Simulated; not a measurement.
# Ru3Pt: from a guess to a relaxed structure, part 2 of 2

The task: take a trial cell of Ru3Pt to zero force and stress.

DFT PBE, scalar-relativistic, plane waves, PAW. Earlier steps stand in the parts before.

## 4. Spin check on a coarse mesh

The input, input.yaml:

```yaml
crystal:
  lattice:
    - [0.0, 3.0860097895, 3.0860097895]
    - [3.0860097895, 0.0, 3.0860097895]
    - [3.0860097895, 3.0860097895, 0.0]
  atoms:
    - { symbol: Ru, position: [0.25, 0.25, 0.25], spin: 1.0 }
    - { symbol: Ru, position: [0.75, 0.75, 0.75], spin: 1.0 }
    - { symbol: Ru, position: [0.5, 0.5, 0.5], spin: 1.0 }
    - { symbol: Pt, position: [0.0, 0.0, 0.0] }
basis:
  ecutwfc: 420
kpoints:
  mp_grid: { grid: [6, 6, 6] }
hamiltonian:
  xc: pbe
scf:
  occupations: { method: gaussian, width: 0.1 }
  lower_state_search: "off"
output:
  forces: true
  stress: true
  eigenvalues: true
  populations: true
magnetization:
  spin_polarized: true
```

Started as:

```bash
$ dft run input.yaml --threads 1 --pin off --max-ram 2560MiB --backend cpu --events-out ev --progress --plain --runs-dir out
```

The program printed (excerpt; [...] marks lines left out):

```text
[...]
SCF converged after 15 iterations
Magnetization: 1.8217 μB (33.9109 up, 32.0891 down)
Absolute magnetization: 1.8765 μB (∫|ρ↑−ρ↓|, with the PAW one-centre terms)
Spin contamination: 0.0524 ħ² per cell (⟨S²⟩ above its minimum at these occupations)
Per-site moments (μB) at R_I (Å): [(0.288063378265049, 1.102432185539218), (0.28806337826504913, 1.102432185539218), (1.1078006324565601, 1.102432185539218), (0.08047343272536385, 1.102432185539218)]
Free energy (F): -30157.069052 eV
[...]
E sigma→0 (E₀):  -30157.059512 eV
Entropy (-TS):   -0.019080 eV (-4.770 meV/atom)
Fermi energy:    22.074505 eV
[...]
--- Forces (eV/Å), atoms counted from 1 ---
  atom   1  Ru     0.00000000     0.00000000     0.00000000
  atom   2  Ru     0.00000000    -0.00000000     0.00000000
  atom   3  Ru     0.00000000    -0.00000000    -0.00000000
  atom   4  Pt    -0.00000000     0.00000000     0.00000000
[...]
--- Stress (GPa, compression-positive) ---
        0.978016      -0.000000       0.000000
       -0.000000       0.978016       0.000000
       -0.000000      -0.000000       0.978016
  P = ⅓ Tr σ = 0.9780 GPa (9.780 kbar)
--- Band table (eV; the first three rows and the last of 32) ---
[...]
--- Löwdin populations: 4 sites ---
  site symbol       q [e]    m [muB]
     0     Ru     15.9812     0.3056
     1     Ru     15.9812     0.3056
     2     Ru     15.8657     1.1625
     3     Pt     17.7361     0.0750
  spilling = 0.006601 (of n_electrons = 66.000000)
```

It took 5.9 s on 1 thread of Intel Xeon Platinum 8488C (Sapphire Rapids), shared host; peak memory 0.4 GiB.

Per atom:

```
atom  moment in the atom's sphere (μB)  Löwdin electrons
 Ru1                              0.29             15.98
 Ru2                              0.29             15.98
 Ru3                              1.11             15.87
 Pt4                              0.08             17.74
```

The Löwdin counts miss 0.44 of the 66 electrons, which the atomic orbitals do not span, so they are no charges.

The same cell is solved with trial moments on Ru. The largest site moment that stays is 1.11 μB and the cell's total 1.82 μB. The workflow keeps spin only above 0.25 μB on a site, so spin is kept from here on.

## 5. Full relaxation

The end of the coarse run is made exact in the group found at a tolerance of 0.06 Å and reduced to its primitive cell.

The input, input.yaml:

```yaml
crystal:
  lattice:
    - [0.0, 3.0860097895, 3.0860097895]
    - [3.0860097895, 0.0, 3.0860097895]
    - [3.0860097895, 3.0860097895, 0.0]
  atoms:
    - { symbol: Ru, position: [0.25, 0.25, 0.25], spin: 0.32 }
    - { symbol: Ru, position: [0.75, 0.75, 0.75], spin: 0.32 }
    - { symbol: Ru, position: [0.5, 0.5, 0.5], spin: 1.22 }
    - { symbol: Pt, position: [0.0, 0.0, 0.0] }
basis:
  ecutwfc: 420
kpoints:
  mp_grid: { grid: [14, 14, 14] }
hamiltonian:
  xc: pbe
scf:
  occupations: { method: gaussian, width: 0.1 }
output:
  forces: true
  stress: true
  eigenvalues: true
  populations: true
  write_density: true
  write_potential: true
  elf: true
  volumetric_format: npy
magnetization:
  spin_polarized: true
relax:
  adjacent_minimum: "off"
  f_tol: 0.01
  max_steps: 80
  cell: { stress_tol: 0.05 }
```

Started as:

```bash
$ dft run input.yaml --threads 1 --pin off --max-ram 2560MiB --backend cpu --events-out ev --progress --plain --runs-dir out
```

The program printed:

```text
Warning: RAYON_NUM_THREADS=1 ignored (pool sized by the plan → 1); use --threads N
Engine: dft, x86_64-unknown-linux-gnu
Pseudopotentials: kind: paw
Pseudopotential: Ru, paw, valence charge 16, recommended cutoff 420 eV (normal), Ru.paw
Pseudopotential: Pt, paw, valence charge 18, recommended cutoff 420 eV (normal), Pt.paw
Functional definition: PBE
  parameter kappa = 0.804
  parameter beta = 0.06672455060314922
  exchange = pbe_x(kappa = kappa, mu = beta*pi^2/3)
  correlation = pbe_c(beta = beta)
Crystal: 4 atoms, lattice volume = 58.779 Å³
Basis set: ecut = 420 eV, 1139 PW (Γ), exchange–correlation on 60×60×60 points (8 copies of the dense FFT grid, shifted against one another)
Bands: 41, of which v1, the nominal top of the filled ones, is band 33 counted from 1 (32 counted from 0)
Symmetry: 48 space group operations
Space group: Fm-3m (ITA 225), of the structure as read, at distance tolerance 3.9e-5 Å
Magnetic group: BNS 225.116 (UNI 1618), of the structure as read, at distance tolerance 3.9e-5 Å
k-points: 104 of 2744
Non-local potential: Ru, projectors of the file, l = 0: 3, l = 1: 2, l = 2: 2, l = 3: 1
Non-local potential: Pt, projectors of the file, l = 0: 3, l = 1: 2, l = 2: 2, l = 3: 1
PAW form: soft (Blöchl's): semilocal exchange-correlation on the pseudo side does not see the compensation charge
PAW one-centre angular grid: Ru, 590 points (default); XC on 64 Gauss nodes
PAW one-centre angular grid: Pt, 590 points (default); XC on 64 Gauss nodes
Initial density: superposition of atomic densities (chi_scale 0.1, normalization cell)
Starting moments: Σ|m| = 1.86 μB on 3 of 4 sites
Initial wavefunctions: pseudopotential atomic-orbital guess
Functional: x = pbe(κ = 0.804, μ = 0.2195149727645171), c = pbe(β = 0.06672455060314922)
SCF iter   1: F=—  HF=-30160.024127 eV  |F-HF|=—  |Δ(HF+E_count)|=         —  Δρ=5.64e-2 (↑4.98e-2 ↓5.64e-2)  dr2=6.41e0  dr2_m=9.79e-2  M=1.703 μB ∫|m|=1.706 μB  β_m=0.30  ethr=3.10e-3  ⟨swp⟩=4.7  Hψ=26356  notcnv=0
Mixer restart at iter 1: flushing history
preconditioner: auto → Kerker (q_TF=auto, 2.781 Å⁻¹)  [metal: Δε(μ)=0.014 eV  Ē_g=6.409 eV  σ=0.100 eV  W_gap=0.08  n_scr=14 (ndim 8)  ℏωp=28.2 eV  f_vac=0.000  D(μ)=5.20/eV (n_scr^D=58)]
spin=Collinear: Kerker preconditioning applied to the charge; magnetization (m = ρ↑ − ρ↓) channel mixes plain (no charge-response kernel on spin).
SCF iter   2: F=—  HF=-30158.099814 eV  |F-HF|=—  |Δ(HF+E_count)|=    1.92e0  Δρ=3.86e-2 (↑3.24e-2 ↓3.86e-2)  dr2=2.73e0  dr2_m=5.94e-2  M=1.727 μB ∫|m|=1.733 μB  β_m=0.57  ethr=3.10e-3  ⟨swp⟩=2.8  Hψ=14764  notcnv=0  defer=285
SCF iter   3: F=—  HF=-30157.057475 eV  |F-HF|=—  |Δ(HF+E_count)|=    1.04e0  Δρ=7.71e-3 (↑7.51e-3 ↓7.71e-3)  dr2=5.22e-2  dr2_m=6.12e-3  M=1.755 μB ∫|m|=1.785 μB  β_m=0.66  ethr=3.10e-3  ⟨swp⟩=2.8  Hψ=16072  notcnv=0  defer=285
SCF iter   4: F=—  HF=-30157.051971 eV  |F-HF|=—  |Δ(HF+E_count)|=         —  Δρ=4.00e-3 (↑3.91e-3 ↓4.00e-3)  dr2=8.03e-3  dr2_m=4.16e-3  M=1.843 μB ∫|m|=1.884 μB  β_m=0.66  ethr=7.91e-5  ⟨swp⟩=1.5  Hψ=10869  notcnv=0  defer=284
Mixer restart at iter 4: flushing history
SCF iter   5: F=—  HF=-30157.051720 eV  |F-HF|=—  |Δ(HF+E_count)|=   2.51e-4  Δρ=1.99e-3 (↑1.99e-3 ↓1.95e-3)  dr2=2.08e-3  dr2_m=1.09e-3  M=1.859 μB ∫|m|=1.905 μB  β_m=0.83  ethr=1.22e-5  ⟨swp⟩=1.5  Hψ=11082  notcnv=0  defer=284
SCF iter   6: F=—  HF=-30157.052096 eV  |F-HF|=—  |Δ(HF+E_count)|=   3.76e-4  Δρ=5.61e-4 (↑3.93e-4 ↓5.61e-4)  dr2=4.60e-4  dr2_m=4.35e-5  M=1.877 μB ∫|m|=1.931 μB  β_m=0.76  ethr=3.15e-6  ⟨swp⟩=2.1  Hψ=12978  notcnv=0  defer=284
SCF iter   7: F=—  HF=-30157.052076 eV  |F-HF|=—  |Δ(HF+E_count)|=   2.05e-5  Δρ=1.55e-4 (↑1.23e-4 ↓1.55e-4)  dr2=8.95e-6  dr2_m=7.39e-6  M=1.881 μB ∫|m|=1.936 μB  β_m=0.88  ethr=6.97e-7  ⟨swp⟩=2.4  Hψ=12248  notcnv=0  defer=284
SCF iter   8: F=—  HF=-30157.052089 eV  |F-HF|=—  |Δ(HF+E_count)|=   1.29e-5  Δρ=2.88e-5 (↑2.88e-5 ↓2.83e-5)  dr2=5.12e-7  dr2_m=2.85e-7  M=1.884 μB ∫|m|=1.939 μB  β_m=0.94  ethr=1.36e-8  ⟨swp⟩=2.0  Hψ=14614  notcnv=0  defer=284
SCF iter   9: F=—  HF=-30157.052089 eV  |F-HF|=—  |Δ(HF+E_count)|=   1.66e-8  Δρ=9.09e-6 (↑9.09e-6 ↓7.26e-6)  dr2=6.90e-8  dr2_m=2.56e-8  M=1.884 μB ∫|m|=1.939 μB  β_m=0.97  ethr=7.76e-10  ⟨swp⟩=2.2  Hψ=14126  notcnv=0  defer=284
SCF iter  10: F=—  HF=-30157.052089 eV  |F-HF|=—  |Δ(HF+E_count)|=   2.01e-9  Δρ=1.81e-6 (↑1.81e-6 ↓1.74e-6)  dr2=6.56e-9  dr2_m=5.90e-10  M=1.884 μB ∫|m|=1.939 μB  β_m=0.98  ethr=1.05e-10  ⟨swp⟩=2.4  Hψ=13689  notcnv=0  defer=284
SCF iter  11: F=-30157.052089 eV  HF=-30157.052089 eV  |F-HF|=1.18e-9  |Δ(HF+E_count)|=  2.55e-10  Δρ=7.94e-7 (↑7.18e-7 ↓7.94e-7)  dr2=1.42e-9  dr2_m=3.33e-11  M=1.884 μB ∫|m|=1.939 μB  ethr=9.94e-12  ⟨swp⟩=9.6  Hψ=46942  notcnv=0
SCF 1 converged in 11 iterations: F = -30157.052089 eV  dr2 = 1.42e-9
relax step   1: F+E_penalty+E_count = -30157.05208886 eV  Δ(F+E_penalty+E_count) = +0.000e0 eV  max|allowed force component| = 1.272e-17 eV/Å  Δτ_max = 0.0000 Å  P = +1.036 GPa  Ω = 58.779 Å³  (11 SCF iters, dr2 threshold 1.00e-7 eV, accepted)
[... 16 lines left out ...]
relax step   2: F+E_penalty+E_count = -30157.05112287 eV  Δ(F+E_penalty+E_count) = +9.660e-4 eV  max|allowed force component| = 4.742e-17 eV/Å  Δτ_max = 0.0000 Å  P = -1.421 GPa  Ω = 59.341 Å³  energy of the carried Pulay correction = -2.502e-4 eV  (7 SCF iters, dr2 threshold 4.00e-7 eV, rejected (line search))
[... 17 lines left out ...]
relax step   3: F+E_penalty+E_count = -30157.05273366 eV  Δ(F+E_penalty+E_count) = -6.448e-4 eV  max|allowed force component| = 5.320e-17 eV/Å  Δτ_max = 0.0000 Å  P = -0.012 GPa  Ω = 59.014 Å³  energy of the carried Pulay correction = -1.052e-4 eV  (12 SCF iters, accepted)
[... 12 lines left out ...]
relax step   4: F+E_penalty+E_count = -30157.05284620 eV  Δ(F+E_penalty+E_count) = -1.125e-4 eV  max|allowed force component| = 6.476e-17 eV/Å  Δτ_max = 0.0000 Å  P = -0.014 GPa  Ω = 59.014 Å³  stress off target by 1.45e-2 GPa  SCF on the basis re-selected at this cell (its energy is not comparable with the rows above)  (7 SCF iters)
basis re-selected at this cell: Δ(F+E_penalty+E_count) = -1.125e-4 eV, ΔP = -0.003 GPa vs the last step (what re-selecting the basis moved, of the pressure what is left beyond the Pulay correction that the steps carried, after the strain that the cell walked since its last selection, with what the two solves' SCF thresholds leave and, on support functions, any second-order correction that the steps lacked; it is no measure of the basis error at this ecutwfc). This SCF's stress stands 1.45e-2 GPa from its target on what of the cell is left free (relax.cell.stress_tol is 5.00e-2 GPa) and its largest allowed force component is 6.48e-17 eV/Å (relax.f_tol is 1.00e-2 eV/Å): within both
SCF converged after 7 iterations
Magnetization: 1.8960 μB (33.9480 up, 32.0520 down)
Absolute magnetization: 1.9522 μB (∫|ρ↑−ρ↓|, with the PAW one-centre terms)
Spin contamination: 0.0583 ħ² per cell (⟨S²⟩ above its minimum at these occupations)
Per-site moments (μB) at R_I (Å): [(0.31736504619885886, 1.1039026495182012), (0.3173650461988584, 1.1039026495182007), (1.12508331116561, 1.1039026495182007), (0.0784672497616993, 1.103902649518201)]
Free energy (F): -30157.052846 eV
Harris-Foulkes:  -30157.052846 eV  (|F-HF|=7.28e-12)
Internal energy: -30157.028763 eV  (E = F + TS)
E sigma→0 (E₀):  -30157.040805 eV
Entropy (-TS):   -0.024083 eV (-6.021 meV/atom)
Fermi energy:    21.962175 eV
--- Per-component energies (eV) ---
  E_band       = -373.506949
  E_kinetic    = 2177.551170
  E_local      = -5492.676066  (includes V_loc(G=0)·N_el)
  E_nonlocal   = 1232.731870
  E_hartree    = 1841.180649
  E_xc         = -831.304932
  E_vxc        = -1017.574243  (∫ρ·V_xc dr)
  E_paw        = -19837.762745  (= ΣΔE_a)
  E_vpaw       = -955.900623  (= ΣTr[D̂ρ^β])
  E_aug_tail   = -0.000362  (compensation charges beyond the density's cutoff)
  E_ewald      = -9246.748347
  E_smearing   = -0.024083  (= −TS)
  E_closure    = 0.000000  (closes the sum)
  Σ components = -30157.052846   (vs F -30157.052846, Δ=0.00e0)
--- Forces (eV/Å), atoms counted from 1 ---
  atom   1  Ru    -0.00000000     0.00000000     0.00000000
  atom   2  Ru     0.00000000    -0.00000000    -0.00000000
  atom   3  Ru     0.00000000    -0.00000000    -0.00000000
  atom   4  Pt    -0.00000000     0.00000000    -0.00000000
  max |Σ_I F_I| component: 2.31e-17 eV/Å
--- Stress (GPa, compression-positive) ---
       -0.014462       0.000000      -0.000000
        0.000000      -0.014462       0.000000
       -0.000000       0.000000      -0.014462
  P = ⅓ Tr σ = -0.0145 GPa (-0.145 kbar)
--- Band table (eV; the first three rows and the last of 208) ---
  k-point 0 ↑: bands = ["-76.5185", "-51.3183", "-50.8528", "-50.8405", "-30.7568", "-30.7568", "-30.7568", "-21.3918", "-21.3918", "-21.3918", "-20.9196", "-20.9196", "-20.9196", "-20.7293", "-20.7293", "-20.7293", "13.5625", "15.7491", "15.7491", "17.6615", "17.6615", "17.6615", "18.3367", "18.3367", "18.3367", "19.0545", "19.0545", "19.0545", "21.2355", "21.2355", "21.6349", "21.6349", "22.3329", "22.3329", "23.3243", "23.3243", "23.3243", "28.8528", "30.6133", "30.6133", "30.6133"]
[... 3 lines left out ...]
--- Relaxed structure (3 steps of the walk, 2 accepted, 1 SCFs on fresh bases) ---
  F+E_penalty+E_count = -30157.05284620 eV   max|allowed force component| = 6.476e-17 eV/Å   (the final SCF, on the basis selected at the relaxed cell)
  cell:  # Å, volume = 59.0145 Å³
    - [2.547686016447795e-35, 3.0901260211319976, 3.0901260211319976]
    - [3.0901260211319976, -5.413832784951565e-35, 3.0901260211319976]
    - [3.0901260211319976, 3.0901260211319976, -5.413832784951565e-35]
  atoms:
    - { symbol: Ru, position: [0.25, 0.25, 0.25] }
    - { symbol: Ru, position: [0.7499999999999999, 0.7499999999999999, 0.7499999999999999] }
    - { symbol: Ru, position: [0.5, 0.5, 0.5] }
    - { symbol: Pt, position: [-4.2154124699674676e-36, 3.941156718909343e-36, 5.160071168056563e-36] }
--- Löwdin populations: 4 sites ---
  site symbol       q [e]    m [muB]
     0     Ru     15.9815     0.3371
     1     Ru     15.9815     0.3371
     2     Ru     15.8691     1.1824
     3     Pt     17.7345     0.0716
  spilling = 0.006567 (of n_electrons = 66.000000)
```

Run time: 88 s. Hardware: 1 thread of Intel Xeon Platinum 8488C (Sapphire Rapids), shared host; peak memory 0.69 GiB.

Step by step:

```csv
step,energy from step 1 (eV/cell),largest force component (eV/Å),pressure (GPa),volume (Å³)
1,0.0000,0.0000,1.04,58.78
2,0.0010,0.0000,-1.42,59.34
3,-0.0006,0.0000,-0.01,59.01
4,-0.0008,0.0000,-0.01,59.01
```

Step 1 is the start. Step 4 repeats the geometry before it on a plane-wave basis chosen anew for that cell, so its energy need not be comparable with the rows above. Step 2 was tried and not accepted.

Lengths and angles in the start's conventional setting:

|  | before | after | change |
| --- | --- | --- | --- |
| a (Å) | 6.172 | 6.180 | +0.1 % |
| b (Å) | 6.172 | 6.180 | +0.1 % |
| c (Å) | 6.172 | 6.180 | +0.1 % |
| volume (Å³/atom) | 14.69 | 14.75 | +0.4 % |
| shortest distance (Å) | 2.673 | 2.676 | +0.1 % |
| space group (0.01 Å) | Fm-3m | Fm-3m | same |

The run keeps the 48 symmetry operations of the start, so it could not have lowered the symmetry.

Per atom:

| atom | moment in the atom's sphere (μB) | Löwdin electrons |
| --- | --- | --- |
| Ru1 | 0.32 | 15.98 |
| Ru2 | 0.32 | 15.98 |
| Ru3 | 1.13 | 15.87 |
| Pt4 | 0.08 | 17.73 |

The Löwdin counts miss 0.43 of the 66 electrons, which the atomic orbitals do not span, so they are no charges.

Axes a, b and c in the maps are those of this run's conventional cell (a, b, c = 6.180, 6.180, 6.180 Å).

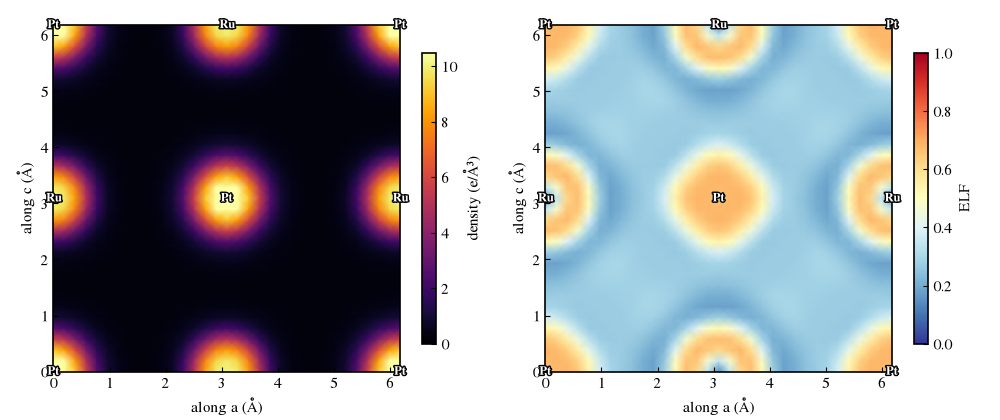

Density (left) and ELF (right) in a lattice plane of the grid's cell (edges 6.18 and 6.18 Å, at 0.000 of the third edge), which holds Ru and Pt. Only atoms in the plane are labelled; the density scale stops at 10.48 e/Å³. Both are smooth fields of the valence electrons: close to the nuclei they are not physical.

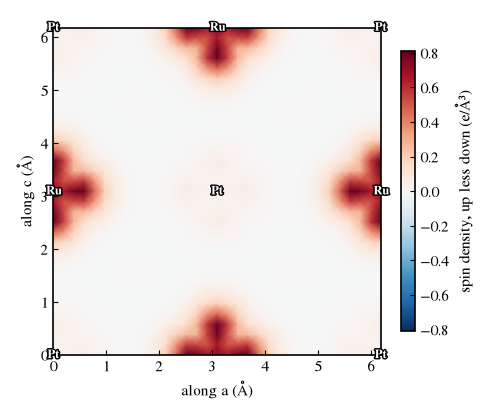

Spin density in a lattice plane of the grid's cell (edges 6.18 and 6.18 Å, at 0.000 of the third edge), which holds Ru and Pt.

## 6. A run with other settings

The input, input.yaml:

```yaml
crystal:
  lattice:
    - [0.0, 3.0901260211, 3.0901260211]
    - [3.0901260211, 0.0, 3.0901260211]
    - [3.0901260211, 3.0901260211, 0.0]
  atoms:
    - { symbol: Ru, position: [0.25, 0.25, 0.25], spin: 0.32 }
    - { symbol: Ru, position: [0.75, 0.75, 0.75], spin: 0.32 }
    - { symbol: Ru, position: [0.5, 0.5, 0.5], spin: 1.22 }
    - { symbol: Pt, position: [0.0, 0.0, 0.0] }
basis:
  ecutwfc: "400 K"
kpoints:
  mp_grid: { grid: [14, 14, 14] }
hamiltonian:
  xc: pbe
scf:
  occupations: { method: gaussian, width: 0.1 }
  max_iter: 100
output:
  forces: true
  eigenvalues: true
  stress: true
magnetization:
  spin_polarized: true
```

Started as:

```bash
$ dft run input.yaml --threads 1 --pin off --max-ram 2560MiB --backend cpu --events-out ev --progress --plain --runs-dir out
```

The program printed:

```text
Error: inconsistent input (basis.ecutwfc, kpoints): the smallest per-k basis holds n_pw = 0 plane waves (k-point 1, counted from 0 among those solved) but the deck needs at least 34 band(s) per channel, and no run solves more bands than the smallest per-k basis has plane waves; raise basis.ecutwfc until the smallest per-k basis, which caps the automatic band count, holds at least 34 plane waves
```

Run time: 0.08 s. Hardware: 1 thread of Intel Xeon Platinum 8488C (Sapphire Rapids), shared host; peak memory 0.092 GiB.

## 7. Diagnosis

The program refused the input before any cycle. The line that matters: «inconsistent input (basis.ecutwfc, kpoints): the smallest per-k basis holds n_pw = 0 plane waves (k-point 1, counted from 0 among those solved) but the deck needs at least 34 band(s) per channel ...»

Look at the input: basis.ecutwfc is 400 K. A slip in the unit of the value. At this value the smallest basis holds 0 plane waves, fewer than the 34 bands to be solved.

Remedy: set basis.ecutwfc to 420.

## 8. Results

What follows sums up all 2 parts. Changes of volume or cell count from the first structure of part 1.

```
                              quantity                                                                      value
symmetry at the end (tolerance 0.05 Å)                                                space group Fm-3m (No. 225)
                     conventional cell  a = 6.180 Å, b = 6.180 Å, c = 6.180 Å, α = 90.00°, β = 90.00°, γ = 90.00°
                                volume                                                              14.75 Å³/atom
              energy over the elements                                                              +0.51 eV/atom
                       gap on the mesh                                                               none (metal)
                          total moment                                                               1.90 μB/cell
```

In words: The space group Fm-3m (No. 225) is kept, and the volume per atom grows by 4.1 % from the first guess. The formation energy is positive, so the separate elements lie lower. No finished test with a distortion of lower symmetry is shown, so the end may be a saddle point. The runs treat Pt without spin-orbit coupling. Other magnetic orders were not searched.
